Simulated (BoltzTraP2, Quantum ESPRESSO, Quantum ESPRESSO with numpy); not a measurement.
## C (Diamond): Seebeck coefficient, 600 K against p-type doping, fitted and tested on a withheld row

System: C (Diamond), 2 C in the cell, space group Fd-3m. Cell as run: a = 2.522, b = 2.522, c = 2.522 Å, angles 60.0, 60.0, 60.0°, 2 atoms. From the study “Carriers in C (Diamond)”.

Method: DFT PBE, scalar-relativistic, plane waves, PseudoDojo norm-conserving pseudopotentials (Quantum ESPRESSO 7.5). Settings shared by all rows: cutoff 82 Ry. At 300 K and 1e18 cm⁻³ the holes give a Lorenz number of 2.27e-8 V²/K², against 1.86e-8 for one parabolic band: non-parabolic or further bands raise it, and so does an edge that the interpolation resolves poorly, so the value is rough. Semilocal functionals usually give gaps that are too small, and light masses that are too light along with them. Without spin–orbit coupling the valence top is threefold; the coupling would split off one band and change the heavy-hole masses.

Mean of the diagonal.

Computed values, one withheld:

| p-type doping (cm⁻³) | Seebeck coefficient, 600 K (μV/K) |
| --- | --- |
| 1.000e17 | ? |
| 1.000e18 | 627.6 |
| 3.000e18 | 533.2 |
| 1.000e19 | 430.3 |
| 3.000e19 | 337.8 |
| 1.000e20 | 240.4 |
| 3.000e20 | 157.0 |
| 1.000e21 | 78.1 |

Q: What Seebeck coefficient, 600 K should the row at p-type doping = 1.000e17 cm⁻³ hold? Fit a suitable law to the other rows.

**Law.** For a non-degenerate semiconductor the Seebeck coefficient moves by (k/e) ln 10 = 198 μV/K for each decade of carriers, a straight line in log10 n. Only rows with |S| over 200 μV/K (a picked bound, near the onset of degeneracy) and past any maximum of |S| are used. In symbols, S = c0 + c1 log10 n, with Seebeck coefficient, 600 K in μV/K.

**Fit.** Least squares on 5 rows: the means are 18.9908 for log10 n and 433.86 for the value; the sums about the means are Sxx = 2.50063 and Sxy = -484.975. So c1 = Sxy/Sxx = -193.941 and c0 = 433.86 − c1 × 18.9908 = 4116.95.

| p-type doping (cm⁻³) | log10 n | computed | fit | computed − fit |
| --- | --- | --- | --- | --- |
| 1.000e18 | 18 | 627.6 | 626.01 | 1.59 |
| 3.000e18 | 18.477 | 533.2 | 533.50 | -0.30 |
| 1.000e19 | 19 | 430.3 | 432.07 | -1.77 |
| 3.000e19 | 19.477 | 337.8 | 339.56 | -1.76 |
| 1.000e20 | 20 | 240.4 | 238.13 | 2.27 |

The slope is -194 μV/K a decade, 98 % of the non-degenerate 198.

**Prediction.** At p-type doping = 1.000e17 cm⁻³, log10 n = 17, so the law predicts 819.95 μV/K. The computed value is 826.0 μV/K, 6.05 above the prediction (0.7 % of it). The row lies beyond the fitted rows, so this is an extrapolation. The miss is 3.6 times the rms residual of the fit, 1.67.

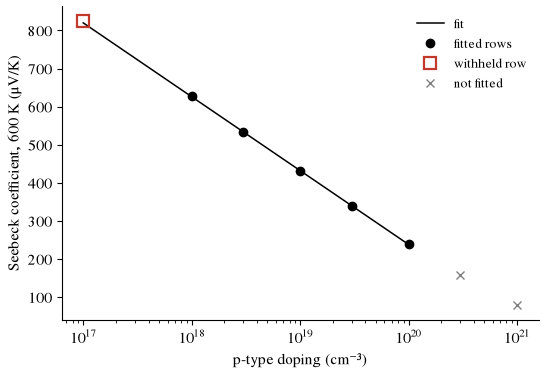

The rows, the fitted law and the withheld row.

Measured cost of this study's runs, whether or not they are used above (Quantum ESPRESSO's pw.x, PBE, C, 2 atoms, cutoff 82 Ry), all on 8 MPI ranks of Arm Neoverse V2, shared host:

| run | k-mesh | dense mesh | runs | wall time |
| --- | --- | --- | --- | --- |
| SCF | 8×8×8 | – | 1 | 0.96 s |
| SCF | 12×12×12 | – | 1 | 1.5 s |
| states at fixed density | 24×24×24 | 24×24×24 | 1 | 3.7 s |
| bands at fixed density | – | – | 3 | 0.88 to 1.8 s each |

Each time is that of one step. Some steps read the files of earlier runs, which need not all be listed here.

[Hosts, paths, dates, database ids (printed as entryN), source tags and the programs' standing remarks are cut or masked in the printed files.]
